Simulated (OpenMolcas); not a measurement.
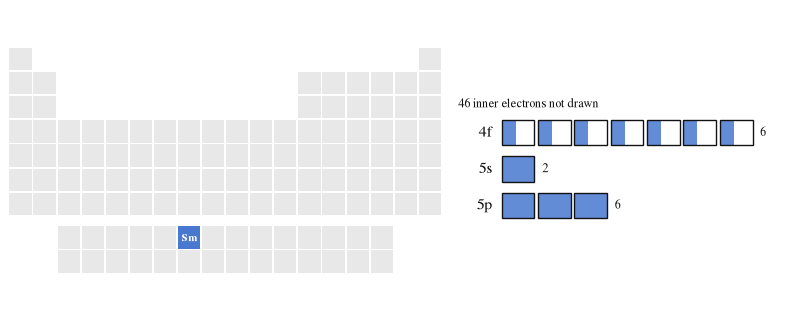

Left, the place of samarium in the periodic table; right, the outer shells of the leading configuration of the lowest level: a box for each of the 2l + 1 orbitals, shaded by the share of the shell that is filled, with the electron count at the right.

## Sm²⁺: multiconfigurational calculation (part 1 of 2)

- system: Sm²⁺, among 6 point charges of −1 e at 2.75 Å, octahedron (Oh), whose field is part of the energies.
- method: state-averaged CASSCF, active space 6 electrons in the shell 4f, basis ANO-RCC-VDZP, DKH2 scalar Hamiltonian, spin-orbit coupling by RASSI with atomic mean-field integrals (OpenMolcas)

**Input file**
```
&GATEWAY
Coord
1

Sm 0.0 0.0 0.0
Basis=ANO-RCC-VDZP
Group=XYZ
NoMove
AngMom=0.0 0.0 0.0
AMFI
XField
3 Angstrom 0
2.750000 0.000000 0.000000 -1.000000
0.000000 2.750000 0.000000 -1.000000
0.000000 0.000000 2.750000 -1.000000
&SEWARD
&RASSCF
FileOrb=start.orb
Symmetry=1
Spin=7
nActEl=6 0 0
Inactive=15 12
Ras2=0 7
CIRoot=7 7 1
SDav=7
CIMx=300
Iter=120 100
PrWF=0.3
OrbListing=Nothing
MaxOrb=0
>>> COPY $Project.JobIph JOB001
&RASSCF
FileOrb=start.orb
Symmetry=1
Spin=5
nActEl=6 0 0
Inactive=15 12
Ras2=0 7
CIRoot=140 140 1
SDav=140
CIMx=300
Iter=120 100
PrWF=0.3
OrbListing=Nothing
MaxOrb=0
CIOnly
>>> COPY $Project.JobIph JOB002
&RASSCF
FileOrb=start.orb
Symmetry=1
Spin=3
nActEl=6 0 0
Inactive=15 12
Ras2=0 7
CIRoot=162 162 1
SDav=588
CIMx=300
Iter=120 100
PrWF=0.3
OrbListing=Nothing
MaxOrb=0
CIOnly
>>> COPY $Project.JobIph JOB003
&RASSCF
FileOrb=start.orb
Symmetry=1
Spin=1
nActEl=6 0 0
Inactive=15 12
Ras2=0 7
CIRoot=162 162 1
SDav=490
CIMx=300
Iter=120 100
PrWF=0.3
OrbListing=Nothing
MaxOrb=0
CIOnly
>>> COPY $Project.JobIph JOB004
&RASSI
NrOfJobIphs=3 7 86 75
1 2 3 4 5 6 7
1 2 3 4 5 6 7 8 9 10 11 12 13 14 15 16 17 18 19 20 21 22 23 24 25 26 27
28 29 30 31 32 33 34 35 36 37 38 39 40 41 42 43 44 45 46 47 48 49 50 51
52 53 54 55 56 57 58 59 60 61 62 63 64 65 66 67 68 69 70 71 72 73 74 75
76 77 78 79 80 81 82 83 84 85 86
1 2 3 4 5 6 7 8 9 10 11 12 13 14 15 16 17 18 19 20 21 22 23 24 25 26 27
28 29 30 31 32 33 34 35 36 37 38 39 40 41 42 43 44 45 46 47 48 49 50 51
52 53 54 55 56 57 58 59 60 61 62 63 64 65 66 67 68 69 70 71 72 73 74 75
IphNames
JOB001
JOB002
JOB003
EJob
SpinOrbit
DIPRint=1.0
SOCoupling=1000.0
Subsets=2
Property=9
'ANGMOM' 1 'ANGMOM' 2 'ANGMOM' 3 'MLTPL  1' 1 'MLTPL  1' 2 'MLTPL  1' 3
'AMFI' 1 'AMFI' 2 'AMFI' 3
SOProperty=3
'ANGMOM' 1 'ANGMOM' 2 'ANGMOM' 3
```

The file start.orb holds starting orbitals from an earlier step. A driver script formed the levels outside the program, from RASSI's spin-orbit matrix and the active-space energies, averaged over the components of each term or state.

Launched with:
```bash
OMP_NUM_THREADS=1 MOLCAS_MEM=2252 MOLCAS_PROJECT=a pymolcas a.inp > a.log  # once for each step of the input, in one work folder
```

**The program's output (extracts)**
```
--- SEWARD ---
Basis set label: SM.ANO-RCC...7S6P4D2F1G.

      Electronic valence basis set:
      ------------------
      Associated Effective Charge  62.000000 au
      Associated Actual Charge     62.000000 au
      Nuclear Model: Point charge

      Shell  nPrim  nBasis  Cartesian Spherical Contaminant
         s      25       7        X
         p      22       6        X
         d      15       4                 X
         f      11       2                 X
         g       4       1                 X
                  Relativistic Douglas-Kroll-Hess integrals:
                    - DKH order of Hamiltonian: 2
                    - DKH order of Properties : 0
                  Atomic mean-field integrals
--- RASSCF ---
Wave function specifications:
      -----------------------------

      Number of closed shell electrons          54
      Number of electrons in active shells       6
      Max number of holes in RAS1 space          0
      Max nr of electrons in RAS3 space          0
      Number of inactive orbitals               27
      Number of active orbitals                  7
      Number of secondary orbitals              34
      Spin quantum number                      3.0
      State symmetry                             1
Orbital specifications:
      -----------------------

      Symmetry species                           1   2
                                                ag  au
      Frozen orbitals                            0   0
      Inactive orbitals                         15  12
      Active orbitals                            0   7
      RAS1 orbitals                              0   0
      RAS2 orbitals                              0   7
      RAS3 orbitals                              0   0
      Secondary orbitals                        21  13
      Deleted orbitals                           0   0
      Number of basis functions                 36  32
      Number of CSFs                             7
      Number of root(s) required                 7
      Iter CI   SX   CI       RASSCF       Energy    max ROT     max BLB   max BLB  Level Ln srch  Step   QN
          iter iter root      energy       change     param      element    value   shift minimum  type update
 Nr of preliminary CI iterations:   1
      Total energies have been shifted. Add               -10000.00 au
        1   1    8    0  -420.18166389    0.00E+00  -2.63E-02   12  25 2  5.59E-02*  0.52   0.00    SX    NO
        2   1    7    0  -420.18601200   -4.35E-03* -1.65E-02    7  23 2  3.89E-02*  0.41   0.00    SX    NO
        3   1    7    0  -420.18749536   -1.48E-03*  1.23E-02   11  24 1  2.65E-02*  0.49   0.00    SX    NO
        4   1    7    0  -420.18830306   -8.08E-04* -8.40E-03   10  23 1 -1.90E-02*  0.44   0.00    SX    NO
        5   1    7    0  -420.18866040   -3.57E-04* -3.45E-03   10  23 1  1.34E-02*  0.47   0.58    LS   YES
        6   1    6    0  -420.18904368   -3.83E-04*  2.15E-04   12  22 2  6.37E-04*  0.46   1.02    QN   YES
        7   1    5    0  -420.18904495   -1.28E-06*  1.04E-04   11  21 2  3.10E-04*  0.46   1.48    LS   YES
        8   1    6    0  -420.18904511   -1.52E-07* -4.67E-05   11  21 2  1.52E-04*  0.46   1.00    QN   YES
        9   1    4    0  -420.18904516   -5.04E-08* -6.13E-06   12  22 2  1.74E-05   0.46   1.11    QN   YES
       10   1    3    0  -420.18904516   -7.24E-10  -8.59E-07   15  16 1 -3.74E-06   0.46   1.06    QN   YES
      Convergence after 10 iterations
       11   1    3    0  -420.18904516   -3.64E-12  -8.59E-07   15  16 1 -8.81E-07   0.46   1.06    QN   YES
      Natural orbitals and occupation numbers for root  1
      sym 2:  -0.000000   1.000000   1.000000   1.000000   1.000000   1.000000   1.000000
      Natural orbitals and occupation numbers for root  2
      sym 2:   1.000000   1.000000  -0.000000   1.000000   1.000000   1.000000   1.000000
      Natural orbitals and occupation numbers for root  3
      sym 2:   1.000000   1.000000   1.000000   0.000000   1.000000   1.000000   1.000000
::    RASSCF root number  1 Total energy: -10420.18951002
::    RASSCF root number  2 Total energy: -10420.18951002
::    RASSCF root number  3 Total energy: -10420.18951002
::    RASSCF root number  4 Total energy: -10420.18885620
::    RASSCF root number  5 Total energy: -10420.18885620
::    RASSCF root number  6 Total energy: -10420.18885620
::    RASSCF root number  7 Total energy: -10420.18821746
--- RASSCF ---
Wave function specifications:
      -----------------------------

      Number of closed shell electrons          54
      Number of electrons in active shells       6
      Max number of holes in RAS1 space          0
      Max nr of electrons in RAS3 space          0
      Number of inactive orbitals               27
      Number of active orbitals                  7
      Number of secondary orbitals              34
      Spin quantum number                      2.0
      State symmetry                             1
Orbital specifications:
      -----------------------

      Symmetry species                           1   2
                                                ag  au
      Frozen orbitals                            0   0
      Inactive orbitals                         15  12
      Active orbitals                            0   7
      RAS1 orbitals                              0   0
      RAS2 orbitals                              0   7
      RAS3 orbitals                              0   0
      Secondary orbitals                        21  13
      Deleted orbitals                           0   0
      Number of basis functions                 36  32
      Number of CSFs                           140
      Number of root(s) required               140
      Iter CI   SX   CI       RASSCF       Energy    max ROT     max BLB   max BLB  Level Ln srch  Step   QN
          iter iter root      energy       change     param      element    value   shift minimum  type update
 Nr of preliminary CI iterations:   1
        1   1    0    0-10419.98882113    0.00E+00   0.00E+00   14  27 2 -1.80E-02*  0.00   0.00    SX    NO
      Natural orbitals and occupation numbers for root  1
      sym 2:   0.908702   0.888992   0.772262   0.771366   0.826351   0.909881   0.922445
      Natural orbitals and occupation numbers for root  2
      sym 2:   0.772866   0.920311   0.897987   0.817510   0.927738   0.781576   0.882013
      Natural orbitals and occupation numbers for root  3
      sym 2:   0.782920   0.925105   0.930266   0.891965   0.878296   0.817334   0.774114
::    RASSCF root number  1 Total energy: -10420.09047437
::    RASSCF root number  2 Total energy: -10420.09047437
::    RASSCF root number  3 Total energy: -10420.09047437
::    RASSCF root number  4 Total energy: -10420.09022745
::    RASSCF root number  5 Total energy: -10420.09022745
::    RASSCF root number  6 Total energy: -10420.07647722
::    RASSCF root number  7 Total energy: -10420.07647722
::    RASSCF root number  8 Total energy: -10420.07647722
::    RASSCF root number  9 Total energy: -10420.07640826
::    RASSCF root number 10 Total energy: -10420.07640826
::    RASSCF root number 11 Total energy: -10420.07620095
::    RASSCF root number 12 Total energy: -10420.07620095
::    RASSCF root number 13 Total energy: -10420.07620095
::    RASSCF root number 14 Total energy: -10420.07590936
::    RASSCF root number 15 Total energy: -10420.07590936
::    RASSCF root number 16 Total energy: -10420.07590936
::    RASSCF root number 17 Total energy: -10420.07528240
::    RASSCF root number 18 Total energy: -10420.07528240
::    RASSCF root number 19 Total energy: -10420.07525081
::    RASSCF root number 20 Total energy: -10420.07525081
::    RASSCF root number 21 Total energy: -10420.07525081
::    RASSCF root number 22 Total energy: -10420.07519856
::    RASSCF root number 23 Total energy: -10420.07107854
::    RASSCF root number 24 Total energy: -10420.07094822
::    RASSCF root number 25 Total energy: -10420.07094822
::    RASSCF root number 26 Total energy: -10420.07094822
::    RASSCF root number 27 Total energy: -10420.07085028
::    RASSCF root number 28 Total energy: -10420.07085028
::    RASSCF root number 29 Total energy: -10420.07044343
::    RASSCF root number 30 Total energy: -10420.07044343
--- RASSCF ---
Wave function specifications:
      -----------------------------

      Number of closed shell electrons          54
      Number of electrons in active shells       6
      Max number of holes in RAS1 space          0
      Max nr of electrons in RAS3 space          0
      Number of inactive orbitals               27
      Number of active orbitals                  7
      Number of secondary orbitals              34
      Spin quantum number                      1.0
      State symmetry                             1
Orbital specifications:
      -----------------------

      Symmetry species                           1   2
                                                ag  au
      Frozen orbitals                            0   0
      Inactive orbitals                         15  12
      Active orbitals                            0   7
      RAS1 orbitals                              0   0
      RAS2 orbitals                              0   7
      RAS3 orbitals                              0   0
      Secondary orbitals                        21  13
      Deleted orbitals                           0   0
      Number of basis functions                 36  32
      Number of CSFs                           588
      Number of root(s) required               162
      Iter CI   SX   CI       RASSCF       Energy    max ROT     max BLB   max BLB  Level Ln srch  Step   QN
          iter iter root      energy       change     param      element    value   shift minimum  type update
 Nr of preliminary CI iterations:   1
        1   1    0    0-10419.98251971    0.00E+00   0.00E+00   14  27 2 -1.95E-02*  0.00   0.00    SX    NO
      Natural orbitals and occupation numbers for root  1
      sym 2:   0.861735   0.862705   0.863401   0.848289   0.871845   0.844088   0.847937
      Natural orbitals and occupation numbers for root  2
      sym 2:   0.870791   0.862220   0.865411   0.845354   0.861073   0.847511   0.847640
      Natural orbitals and occupation numbers for root  3
      sym 2:   0.870344   0.862373   0.865250   0.845563   0.861004   0.847271   0.848196
::    RASSCF root number  1 Total energy: -10420.00691512
::    RASSCF root number  2 Total energy: -10420.00691512
::    RASSCF root number  3 Total energy: -10420.00691512
::    RASSCF root number  4 Total energy: -10420.00186846
::    RASSCF root number  5 Total energy: -10420.00186846
::    RASSCF root number  6 Total energy: -10420.00186846
::    RASSCF root number  7 Total energy: -10420.00185663
::    RASSCF root number  8 Total energy: -10420.00185663
::    RASSCF root number  9 Total energy: -10420.00185663
::    RASSCF root number 10 Total energy: -10420.00178188
::    RASSCF root number 11 Total energy: -10420.00174577
::    RASSCF root number 12 Total energy: -10420.00174577
::    RASSCF root number 13 Total energy: -10420.00174577
::    RASSCF root number 14 Total energy: -10420.00172788
::    RASSCF root number 15 Total energy: -10420.00172788
::    RASSCF root number 16 Total energy: -10420.00170366
::    RASSCF root number 17 Total energy: -10420.00170366
::    RASSCF root number 18 Total energy: -10420.00170366
::    RASSCF root number 19 Total energy: -10420.00153030
::    RASSCF root number 20 Total energy: -10420.00153030
::    RASSCF root number 21 Total energy: -10420.00153030
::    RASSCF root number 22 Total energy: -10420.00152870
::    RASSCF root number 23 Total energy: -10420.00152870
::    RASSCF root number 24 Total energy: -10420.00152667
::    RASSCF root number 25 Total energy: -10420.00152667
::    RASSCF root number 26 Total energy: -10420.00152667
::    RASSCF root number 27 Total energy: -10419.99815065
::    RASSCF root number 28 Total energy: -10419.99811287
::    RASSCF root number 29 Total energy: -10419.99811287
::    RASSCF root number 30 Total energy: -10419.99811287
--- RASSCF ---
Wave function specifications:
      -----------------------------

      Number of closed shell electrons          54
      Number of electrons in active shells       6
      Max number of holes in RAS1 space          0
      Max nr of electrons in RAS3 space          0
      Number of inactive orbitals               27
      Number of active orbitals                  7
      Number of secondary orbitals              34
      Spin quantum number                      0.0
      State symmetry                             1
Orbital specifications:
      -----------------------

      Symmetry species                           1   2
                                                ag  au
      Frozen orbitals                            0   0
      Inactive orbitals                         15  12
      Active orbitals                            0   7
      RAS1 orbitals                              0   0
      RAS2 orbitals                              0   7
      RAS3 orbitals                              0   0
      Secondary orbitals                        21  13
      Deleted orbitals                           0   0
      Number of basis functions                 36  32
      Number of CSFs                           490
      Number of root(s) required               162
      Iter CI   SX   CI       RASSCF       Energy    max ROT     max BLB   max BLB  Level Ln srch  Step   QN
          iter iter root      energy       change     param      element    value   shift minimum  type update
 Nr of preliminary CI iterations:   1
        1   1    0    0-10419.93536407    0.00E+00   0.00E+00   14  27 2 -2.38E-02*  0.00   0.00    SX    NO
      Natural orbitals and occupation numbers for root  1
      sym 2:   0.864944   0.856793   0.864944   0.849458   0.864944   0.849458   0.849458
      Natural orbitals and occupation numbers for root  2
      sym 2:   1.018591   0.990095   1.014432   0.421983   0.572482   1.012841   0.969574
      Natural orbitals and occupation numbers for root  3
      sym 2:   1.017750   0.990095   1.016168   0.736853   0.887353   1.011973   0.339809
::    RASSCF root number  1 Total energy: -10419.96917626
::    RASSCF root number  2 Total energy: -10419.96549083
::    RASSCF root number  3 Total energy: -10419.96549083
::    RASSCF root number  4 Total energy: -10419.96549042
::    RASSCF root number  5 Total energy: -10419.96549042
::    RASSCF root number  6 Total energy: -10419.96549042
::    RASSCF root number  7 Total energy: -10419.96548959
::    RASSCF root number  8 Total energy: -10419.96507302
::    RASSCF root number  9 Total energy: -10419.96507302
::    RASSCF root number 10 Total energy: -10419.96507302
::    RASSCF root number 11 Total energy: -10419.96506642
::    RASSCF root number 12 Total energy: -10419.96506642
::    RASSCF root number 13 Total energy: -10419.96506642
::    RASSCF root number 14 Total energy: -10419.96484122
::    RASSCF root number 15 Total energy: -10419.96484122
::    RASSCF root number 16 Total energy: -10419.96483893
::    RASSCF root number 17 Total energy: -10419.96483893
::    RASSCF root number 18 Total energy: -10419.96483893
::    RASSCF root number 19 Total energy: -10419.96483242
::    RASSCF root number 20 Total energy: -10419.96474281
::    RASSCF root number 21 Total energy: -10419.96474281
::    RASSCF root number 22 Total energy: -10419.96474281
::    RASSCF root number 23 Total energy: -10419.96472392
::    RASSCF root number 24 Total energy: -10419.96472392
::    RASSCF root number 25 Total energy: -10419.96472392
::    RASSCF root number 26 Total energy: -10419.96470552
::    RASSCF root number 27 Total energy: -10419.95994778
::    RASSCF root number 28 Total energy: -10419.95994778
::    RASSCF root number 29 Total energy: -10419.95994778
::    RASSCF root number 30 Total energy: -10419.95990261
```

(Continued in part 2.) Outcome of the run: converged.

The OpenMolcas run behind this took 2 min of wall time on one thread (processor not recorded).
